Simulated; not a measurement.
# How the atoms of LaRhSi₃ vibrate

LaRhSi₃, tetragonal, space group I4mm (No. 107), a = 4.238 Å and c = 9.798 Å. Drawn are two of the zone-centre modes. The arrows give direction and relative size of each atom's displacement. Modes computed with PBEsol by linear response (a plane-wave cutoff of 420 eV and 16 × 16 × 16 k-points), at the computed lattice constants.

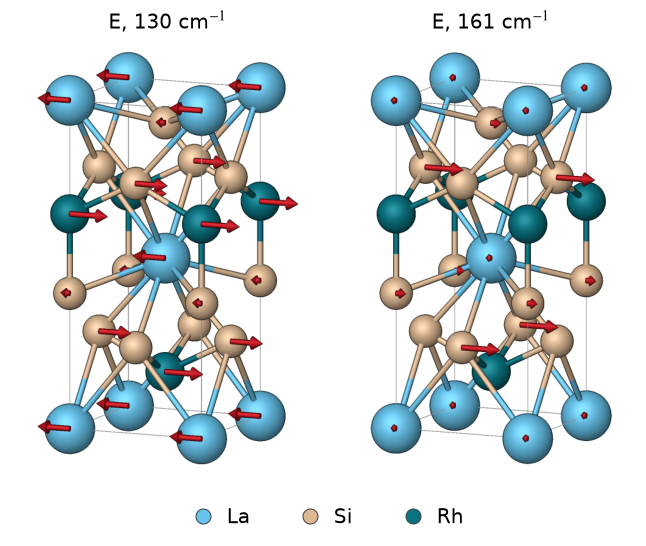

The E mode at 130 cm⁻¹ is twofold, so the motion can also point elsewhere; in it Rh has 46 % of the kinetic energy. The E mode at 161 cm⁻¹ is twofold, so the motion can also point elsewhere; in it Si has 86 % of the kinetic energy.

The run (DFPT phonons, PBEsol, LaSi3Rh, 5 atoms, k-mesh 16×16×16, cutoff 420 eV) took 7.1 min on 4 threads of Arm Neoverse V2, shared host.
